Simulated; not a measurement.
**Molecular dynamics of C₂H₆Cl₄O₂W (part 1 of 4)**

The run: molecular dynamics of C₂H₆Cl₄O₂W, SMILES C[O][W]([Cl])([Cl])([Cl])([Cl])[O]C. Method and program: RKS BLYP-d3bjatm/def2-SVP.

The geometry comes from this level: PBE0-D4/def2-TZVP.

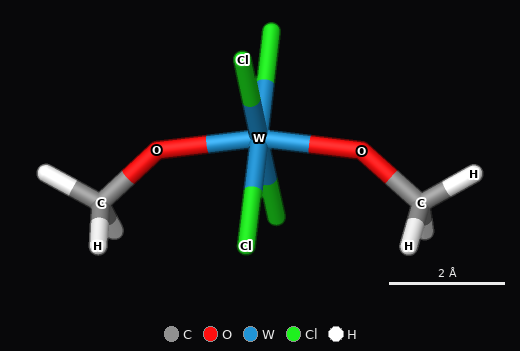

Figure 1. The structure as given in the input (stick view, seen at a tilt). Sticks mark near contacts. Bond lengths as drawn: Cl–W 2.30 to 2.35 Å, C–H 1.09 Å, C–O 1.39 Å and O–W 1.83 Å.

## Input
```yaml
crystal:
  periodic: [false, false, false]
  atoms:
    - {symbol: C, position_ang: [-2.228834, -0.050753, 1.816264]}
    - {symbol: O, position_ang: [-0.889795, 0.288518, 1.644062]}
    - {symbol: W, position_ang: [0.502491, 0.302207, 0.456463]}
    - {symbol: Cl, position_ang: [-0.161527, -1.899771, -0.044780]}
    - {symbol: Cl, position_ang: [-1.068121, 1.160553, -1.072330]}
    - {symbol: Cl, position_ang: [1.174473, 2.440775, 0.968727]}
    - {symbol: Cl, position_ang: [2.046637, -0.503955, 1.957527]}
    - {symbol: O, position_ang: [1.600611, 0.139032, -0.998375]}
    - {symbol: C, position_ang: [1.671523, -0.284409, -2.322558]}
    - {symbol: H, position_ang: [-2.526175, 0.204106, 2.834661]}
    - {symbol: H, position_ang: [-2.833199, 0.506778, 1.094253]}
    - {symbol: H, position_ang: [-2.349136, -1.124617, 1.643822]}
    - {symbol: H, position_ang: [2.682661, -0.107989, -2.692657]}
    - {symbol: H, position_ang: [1.431785, -1.351080, -2.368676]}
    - {symbol: H, position_ang: [0.946606, 0.280606, -2.916401]}
basis:
  gaussian: {orbitals: def2-SVP}
hamiltonian: {xc: {name: BLYP}, dispersion: d3bjatm}
md: {timestep: 0.5 fs, n_steps: 50, ensemble: nvt_langevin, temperature: 500, initial_velocities: maxwell_boltzmann, friction: 0.01, seed: 346}
```

Run on 4 CPU threads, shared host.

Launch command:
```bash
dft run in.yaml --threads 4 --pin off --events-out ev --progress --plain --max-ram 66560MiB --backend cuda --devices 0, --max-vram 37GiB
```

## Output
```
Functional definition: BLYP
  name "BLYP"
  cite "Becke, Phys. Rev. A 38, 3098 (1988) doi:10.1103/PhysRevA.38.3098"
  cite "Lee, Yang & Parr, Phys. Rev. B 37, 785 (1988) doi:10.1103/PhysRevB.37.785"
  parameter beta = 0.0042
  parameter a = 0.04918
  parameter b = 0.132
  parameter c = 0.2533
  parameter d = 0.349
  exchange = b88_x(beta = beta)
  correlation = lyp_c(a = a, b = b, c = c, d = d)
2037 factors; their error is unknown
mean field evaluation 1: about -58148.5094 eV, gradient 8.9e1 eV
mean field evaluation 2: about -57856.2894 eV, gradient 3.0e2 eV
mean field evaluation 4: about -58165.0397 eV, gradient 1.8e1 eV
mean field evaluation 8: about -58165.8683 eV, gradient 7.0e-1 eV
mean field evaluation 16: about -58165.7659 eV, gradient 4.9e-3 eV
mean field -58165.76585349 eV, -2137.5524689436 hartree, gradient 3.1e-5 eV, S^2 0.000000; 0 other end points of the search recorded, 0 dependent functions left out
the calculation of the forces begins
reference -58165.76632850 eV, -2137.5524864001 hartree; 58, 58 occupied and 132, 132 virtual orbitals, 2037 factors
md step     0: t =     0.00 fs  T =   466.7 K  F+E_penalty+E_count = -58167.15380899 eV  E_kin = 0.904820 eV  (35 SCF iters)
these checks for a lower state are left out or cut short: starts, cluster_reference, orbital_swaps, neighbouring_geometries, increment
2037 factors; their error is unknown
mean field -58165.74130431 eV, -2137.5515667778 hartree, gradient 9.8e-6 eV, S^2 0.000000; 0 other end points of the search recorded, 0 dependent functions left out
the calculation of the forces begins
reference -58165.74177936 eV, -2137.5515842355 hartree; 58, 58 occupied and 132, 132 virtual orbitals, 2037 factors
md step     1: t =     0.50 fs  T =   455.5 K  F+E_penalty+E_count = -58167.12922745 eV  E_kin = 0.883234 eV  (35 SCF iters, 9 dispersion substeps)
[... from here on the SCF iterations and repeated set-up lines of each step are left out, up to the last step ...]
md step     2: t =     1.00 fs  T =   426.0 K  F+E_penalty+E_count = -58167.09581262 eV  E_kin = 0.825927 eV  (35 SCF iters, 9 dispersion substeps)
md step     3: t =     1.50 fs  T =   398.6 K  F+E_penalty+E_count = -58167.06005468 eV  E_kin = 0.772884 eV  (35 SCF iters, 9 dispersion substeps)
md step     4: t =     2.00 fs  T =   388.8 K  F+E_penalty+E_count = -58167.02736031 eV  E_kin = 0.753811 eV  (35 SCF iters, 9 dispersion substeps)
md step     5: t =     2.50 fs  T =   348.4 K  F+E_penalty+E_count = -58166.99982914 eV  E_kin = 0.675571 eV  (36 SCF iters, 9 dispersion substeps)
md step     6: t =     3.00 fs  T =   336.7 K  F+E_penalty+E_count = -58166.97763045 eV  E_kin = 0.652904 eV  (36 SCF iters, 9 dispersion substeps)
md step     7: t =     3.50 fs  T =   328.6 K  F+E_penalty+E_count = -58166.95627356 eV  E_kin = 0.637148 eV  (36 SCF iters, 9 dispersion substeps)
md step     8: t =     4.00 fs  T =   314.2 K  F+E_penalty+E_count = -58166.93262514 eV  E_kin = 0.609257 eV  (36 SCF iters, 9 dispersion substeps)
md step     9: t =     4.50 fs  T =   315.3 K  F+E_penalty+E_count = -58166.90593785 eV  E_kin = 0.611402 eV  (35 SCF iters, 9 dispersion substeps)
md step    10: t =     5.00 fs  T =   300.6 K  F+E_penalty+E_count = -58166.87343956 eV  E_kin = 0.582745 eV  (35 SCF iters, 9 dispersion substeps)
md step    11: t =     5.50 fs  T =   294.4 K  F+E_penalty+E_count = -58166.83652501 eV  E_kin = 0.570807 eV  (37 SCF iters, 9 dispersion substeps)
md step    12: t =     6.00 fs  T =   275.9 K  F+E_penalty+E_count = -58166.80213066 eV  E_kin = 0.534995 eV  (36 SCF iters, 9 dispersion substeps)
md step    13: t =     6.50 fs  T =   269.0 K  F+E_penalty+E_count = -58166.77748042 eV  E_kin = 0.521545 eV  (37 SCF iters, 9 dispersion substeps)
md step    14: t =     7.00 fs  T =   278.5 K  F+E_penalty+E_count = -58166.76527645 eV  E_kin = 0.539990 eV  (36 SCF iters, 9 dispersion substeps)
md step    15: t =     7.50 fs  T =   274.8 K  F+E_penalty+E_count = -58166.76877276 eV  E_kin = 0.532737 eV  (37 SCF iters, 9 dispersion substeps)
md step    16: t =     8.00 fs  T =   295.7 K  F+E_penalty+E_count = -58166.78962316 eV  E_kin = 0.573369 eV  (37 SCF iters, 9 dispersion substeps)
md step    17: t =     8.50 fs  T =   321.1 K  F+E_penalty+E_count = -58166.82412117 eV  E_kin = 0.622587 eV  (37 SCF iters, 9 dispersion substeps)
md step    18: t =     9.00 fs  T =   347.0 K  F+E_penalty+E_count = -58166.86777406 eV  E_kin = 0.672879 eV  (36 SCF iters, 9 dispersion substeps)
md step    19: t =     9.50 fs  T =   387.5 K  F+E_penalty+E_count = -58166.91316506 eV  E_kin = 0.751305 eV  (38 SCF iters, 9 dispersion substeps)
md step    20: t =    10.00 fs  T =   407.4 K  F+E_penalty+E_count = -58166.95330008 eV  E_kin = 0.789934 eV  (35 SCF iters, 9 dispersion substeps)
md step    21: t =    10.50 fs  T =   450.6 K  F+E_penalty+E_count = -58166.98684070 eV  E_kin = 0.873636 eV  (35 SCF iters, 9 dispersion substeps)
md step    22: t =    11.00 fs  T =   447.3 K  F+E_penalty+E_count = -58167.01048418 eV  E_kin = 0.867263 eV  (36 SCF iters, 9 dispersion substeps)
md step    23: t =    11.50 fs  T =   445.4 K  F+E_penalty+E_count = -58167.02313263 eV  E_kin = 0.863521 eV  (36 SCF iters, 9 dispersion substeps)
md step    24: t =    12.00 fs  T =   445.3 K  F+E_penalty+E_count = -58167.02781504 eV  E_kin = 0.863383 eV  (35 SCF iters, 9 dispersion substeps)
md step    25: t =    12.50 fs  T =   415.4 K  F+E_penalty+E_count = -58167.02861662 eV  E_kin = 0.805409 eV  (35 SCF iters, 9 dispersion substeps)
md step    26: t =    13.00 fs  T =   403.1 K  F+E_penalty+E_count = -58167.03046950 eV  E_kin = 0.781497 eV  (36 SCF iters, 9 dispersion substeps)
md step    27: t =    13.50 fs  T =   384.1 K  F+E_penalty+E_count = -58167.03386796 eV  E_kin = 0.744687 eV  (35 SCF iters, 9 dispersion substeps)
md step    28: t =    14.00 fs  T =   384.5 K  F+E_penalty+E_count = -58167.04047158 eV  E_kin = 0.745438 eV  (36 SCF iters, 9 dispersion substeps)
md step    29: t =    14.50 fs  T =   376.5 K  F+E_penalty+E_count = -58167.05312124 eV  E_kin = 0.729929 eV  (37 SCF iters, 9 dispersion substeps)
md step    30: t =    15.00 fs  T =   401.0 K  F+E_penalty+E_count = -58167.06414349 eV  E_kin = 0.777472 eV  (37 SCF iters, 9 dispersion substeps)
md step    31: t =    15.50 fs  T =   396.1 K  F+E_penalty+E_count = -58167.06378377 eV  E_kin = 0.768087 eV  (37 SCF iters, 9 dispersion substeps)
md step    32: t =    16.00 fs  T =   386.0 K  F+E_penalty+E_count = -58167.05021701 eV  E_kin = 0.748353 eV  (37 SCF iters, 9 dispersion substeps)
md step    33: t =    16.50 fs  T =   368.1 K  F+E_penalty+E_count = -58167.02460602 eV  E_kin = 0.713733 eV  (37 SCF iters, 9 dispersion substeps)
md step    34: t =    17.00 fs  T =   350.0 K  F+E_penalty+E_count = -58166.99198029 eV  E_kin = 0.678702 eV  (37 SCF iters, 9 dispersion substeps)
md step    35: t =    17.50 fs  T =   345.0 K  F+E_penalty+E_count = -58166.95873914 eV  E_kin = 0.668875 eV  (37 SCF iters, 9 dispersion substeps)
md step    36: t =    18.00 fs  T =   321.3 K  F+E_penalty+E_count = -58166.92914391 eV  E_kin = 0.622944 eV  (36 SCF iters, 9 dispersion substeps)
md step    37: t =    18.50 fs  T =   317.3 K  F+E_penalty+E_count = -58166.91084639 eV  E_kin = 0.615269 eV  (36 SCF iters, 9 dispersion substeps)
md step    38: t =    19.00 fs  T =   329.4 K  F+E_penalty+E_count = -58166.90465430 eV  E_kin = 0.638673 eV  (37 SCF iters, 9 dispersion substeps)
md step    39: t =    19.50 fs  T =   339.1 K  F+E_penalty+E_count = -58166.90955726 eV  E_kin = 0.657558 eV  (37 SCF iters, 9 dispersion substeps)
md step    40: t =    20.00 fs  T =   372.2 K  F+E_penalty+E_count = -58166.92486599 eV  E_kin = 0.721623 eV  (39 SCF iters, 9 dispersion substeps)
md step    41: t =    20.50 fs  T =   382.4 K  F+E_penalty+E_count = -58166.94475025 eV  E_kin = 0.741512 eV  (37 SCF iters, 9 dispersion substeps)
md step    42: t =    21.00 fs  T =   379.9 K  F+E_penalty+E_count = -58166.96276154 eV  E_kin = 0.736495 eV  (37 SCF iters, 9 dispersion substeps)
md step    43: t =    21.50 fs  T =   407.1 K  F+E_penalty+E_count = -58166.97436455 eV  E_kin = 0.789344 eV  (37 SCF iters, 9 dispersion substeps)
md step    44: t =    22.00 fs  T =   414.3 K  F+E_penalty+E_count = -58166.97409564 eV  E_kin = 0.803194 eV  (37 SCF iters, 9 dispersion substeps)
md step    45: t =    22.50 fs  T =   430.6 K  F+E_penalty+E_count = -58166.95729467 eV  E_kin = 0.834961 eV  (38 SCF iters, 9 dispersion substeps)
md step    46: t =    23.00 fs  T =   435.7 K  F+E_penalty+E_count = -58166.92645188 eV  E_kin = 0.844758 eV  (38 SCF iters, 9 dispersion substeps)
md step    47: t =    23.50 fs  T =   398.5 K  F+E_penalty+E_count = -58166.88945722 eV  E_kin = 0.772716 eV  (38 SCF iters, 9 dispersion substeps)
md step    48: t =    24.00 fs  T =   383.1 K  F+E_penalty+E_count = -58166.85917944 eV  E_kin = 0.742790 eV  (38 SCF iters, 9 dispersion substeps)
md step    49: t =    24.50 fs  T =   374.7 K  F+E_penalty+E_count = -58166.84280428 eV  E_kin = 0.726467 eV  (37 SCF iters, 9 dispersion substeps)
these checks for a lower state are left out or cut short: starts, cluster_reference, orbital_swaps, neighbouring_geometries, increment
2037 factors; their error is unknown
mean field -58165.51593169 eV, -2137.5432844870 hartree, gradient 9.5e-6 eV, S^2 0.000000; 0 other end points of the search recorded, 0 dependent functions left out
the calculation of the forces begins
reference -58165.51641339 eV, -2137.5433021889 hartree; 58, 58 occupied and 132, 132 virtual orbitals, 2037 factors
2037 factors; their error is unknown
mean field evaluation 448: about -58165.5159 eV, gradient 1.1e-3 eV
mean field -58165.51593169 eV, -2137.5432844870 hartree, gradient 9.4e-6 eV, S^2 0.000000; 1 other end points of the search recorded, 0 dependent functions left out
the calculation of the forces begins
reference -58165.51641339 eV, -2137.5433021889 hartree; 58, 58 occupied and 132, 132 virtual orbitals, 2037 factors
md step    50: t =    25.00 fs  T =   364.8 K  F+E_penalty+E_count = -58166.84149568 eV  E_kin = 0.707319 eV  (39 SCF iters, 9 dispersion substeps)
```

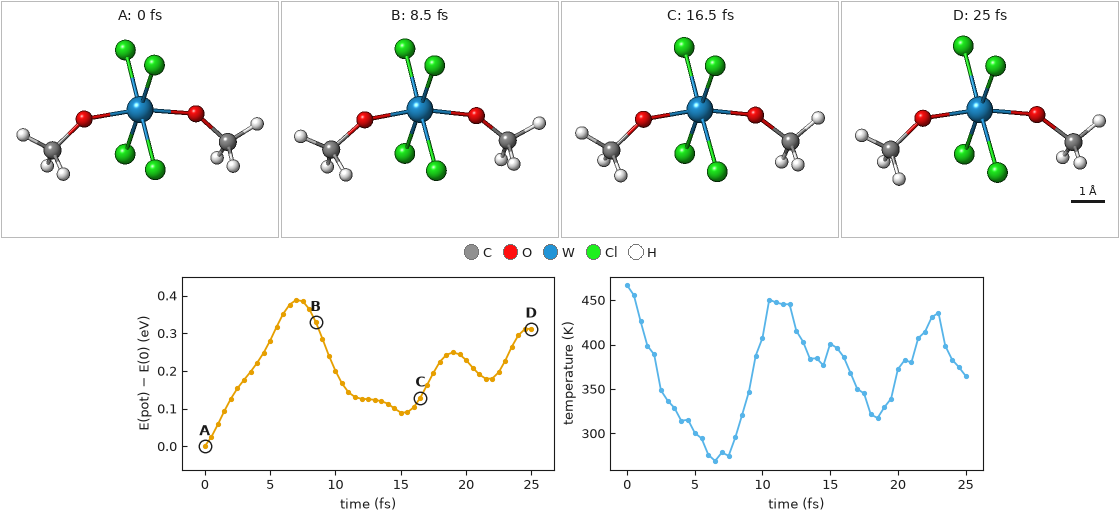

Figure 2. Frames of the molecular dynamics (ball-and-stick, seen at a tilt) above the curves, on which the letters mark them. The trajectory kept here has 51 frames over 25 fs. The temperature starts at 467 K, ranges from 269 to 467 K and averages 379 K over the second half. The potential energy ends 0.312 eV above its first value. After an unweighted best fit of the last frame on the first, the root-mean-square displacement is 0.14 Å, and H12 has moved furthest (0.23 Å).

```
Total energy: -58166.84197738 eV, -2137.5920157671 hartree
Atom 0 at    -2.314858     0.027625     1.763785 Å, force    -0.336395     1.141257    -1.892809 eV/Å
Atom 1 at    -0.937421     0.279819     1.683302 Å, force     0.051214    -0.121443    -0.683213 eV/Å
Atom 2 at     0.490955     0.330787     0.444289 Å, force    -0.199378    -0.473572     0.534375 eV/Å
Atom 3 at    -0.163019    -2.055144    -0.049837 Å, force    -0.018106     0.907858     0.085787 eV/Å
Atom 4 at    -1.006110     1.207191    -1.164340 Å, force    -0.187465     0.047068    -0.036766 eV/Å
Atom 5 at     1.222437     2.548011     1.061983 Å, force    -0.306854    -0.684912    -0.348240 eV/Å
Atom 6 at     1.973219    -0.505265     1.984868 Å, force     0.545939    -0.232786     0.651637 eV/Å
Atom 7 at     1.674605     0.039095    -0.942602 Å, force     0.588962    -0.370949    -1.283947 eV/Å
Atom 8 at     1.931822    -0.503506    -2.285168 Å, force    -1.202454     3.178888     1.284297 eV/Å
Atom 9 at    -2.667164     0.295462     2.725339 Å, force    -0.475536     0.062971     1.784621 eV/Å
Atom 10 at    -2.859440     0.714610     1.053235 Å, force     0.381955    -0.020881     0.109009 eV/Å
Atom 11 at    -2.642739    -0.956351     1.428099 Å, force     0.407031    -0.915795     0.145741 eV/Å
Atom 12 at     2.928054    -0.200707    -2.542542 Å, force     1.240293     0.019298    -0.188027 eV/Å
Atom 13 at     1.777454    -1.546127    -2.270820 Å, force    -0.445806    -1.831410    -0.077240 eV/Å
Atom 14 at     1.248562     0.106631    -2.930245 Å, force    -0.043401    -0.705593    -0.085225 eV/Å
Dipole moment:    -0.145035    -0.092234    -0.385484 e Å
```

## Trajectory as extended XYZ (Å, eV, eV/Å), 51 frames, from step=0 to step=50
```
15
Properties=species:S:1:pos:R:3:forces:R:3 step=0 time_fs=0.0 energy=-58167.15381 temperature=466.7
C    -2.2288   -0.0508    1.8163    0.0027   0.0364   0.1058
O    -0.8898    0.2885    1.6441   -0.6869   0.1051   0.9191
W     0.5025    0.3022    0.4565    0.2559   0.1538   0.2326
Cl   -0.1615   -1.8998   -0.0448   -0.2604  -0.8295  -0.1986
Cl   -1.0681    1.1606   -1.0723   -0.5990   0.3128  -0.5822
Cl    1.1745    2.4408    0.9687    0.2749   0.9194   0.2071
Cl    2.0466   -0.5040    1.9575    0.6543  -0.3607   0.6369
O     1.6006    0.1390   -0.9984    0.8802   0.0112  -0.7435
C     1.6715   -0.2844   -2.3226    0.1076   0.0299  -0.0053
H    -2.5262    0.2041    2.8347   -0.2124   0.1162   0.5323
H    -2.8332    0.5068    1.0943   -0.3358   0.2721  -0.3774
H    -2.3491   -1.1246    1.6438   -0.0896  -0.5582  -0.0978
H     2.6827   -0.1080   -2.6927    0.5240   0.0721  -0.2492
H     1.4318   -1.3511   -2.3687   -0.1345  -0.5556  -0.0505
H     0.9466    0.2806   -2.9164   -0.3812   0.2749  -0.3293
15
Properties=species:S:1:pos:R:3:forces:R:3 step=1 time_fs=0.5 energy=-58167.12923 temperature=455.5
C    -2.2313   -0.0480    1.8177    0.0555   0.1565  -0.2507
O    -0.8886    0.2860    1.6406   -0.8603   0.1828   1.0380
W     0.5022    0.3029    0.4565    0.3122   0.1035   0.1288
Cl   -0.1614   -1.9029   -0.0460   -0.2546  -0.7941  -0.1906
Cl   -1.0661    1.1618   -1.0724   -0.6046   0.3185  -0.5923
Cl    1.1757    2.4424    0.9706    0.2690   0.8890   0.1958
Cl    2.0440   -0.5044    1.9574    0.6703  -0.3645   0.6487
O     1.5994    0.1339   -0.9999    0.9009   0.2001  -0.4472
C     1.6757   -0.2845   -2.3161    0.2152   0.0807  -0.1620
H    -2.5332    0.1953    2.8321   -0.2228   0.1943   0.6733
H    -2.8417    0.4962    1.0835   -0.2152   0.2815  -0.2331
H    -2.3440   -1.1134    1.6333   -0.1294  -0.8275  -0.0857
H     2.6816   -0.1148   -2.6979    0.6356   0.1103  -0.1982
H     1.4436   -1.3439   -2.3546   -0.2373  -0.8690  -0.1282
H     0.9614    0.2771   -2.9177   -0.5344   0.3376  -0.3966
15
Properties=species:S:1:pos:R:3:forces:R:3 step=2 time_fs=1.0 energy=-58167.09581 temperature=426.0
C    -2.2335   -0.0455    1.8191    0.0679   0.2597  -0.5645
O    -0.8875    0.2833    1.6373   -1.0286   0.2602   1.1524
W     0.5019    0.3035    0.4564    0.3702   0.0537   0.0325
Cl   -0.1612   -1.9062   -0.0472   -0.2478  -0.7565  -0.1830
Cl   -1.0639    1.1630   -1.0723   -0.6112   0.3243  -0.6031
Cl    1.1771    2.4442    0.9725    0.2623   0.8568   0.1845
Cl    2.0416   -0.5049    1.9574    0.6846  -0.3672   0.6589
O     1.5983    0.1289   -1.0015    0.9153   0.3871  -0.1430
C     1.6796   -0.2848   -2.3095    0.3227   0.1426  -0.3872
H    -2.5399    0.1879    2.8313   -0.2194   0.2483   0.7528
H    -2.8508    0.4858    1.0726   -0.0817   0.2833  -0.0735
H    -2.3393   -1.1038    1.6227   -0.1623  -1.0477  -0.0652
H     2.6819   -0.1206   -2.7027    0.6879   0.1349  -0.1341
H     1.4546   -1.3387   -2.3410   -0.3261  -1.1375  -0.2025
H     0.9742    0.2747   -2.9197   -0.6338   0.3581  -0.4250
```

Timing: the run behind this (15 atoms in its input) took 1.7 min of wall time on one NVIDIA H100 GPU, with 4 threads of AMD EPYC 7R13. The machine and GPU were shared with other jobs. The program was a development build.
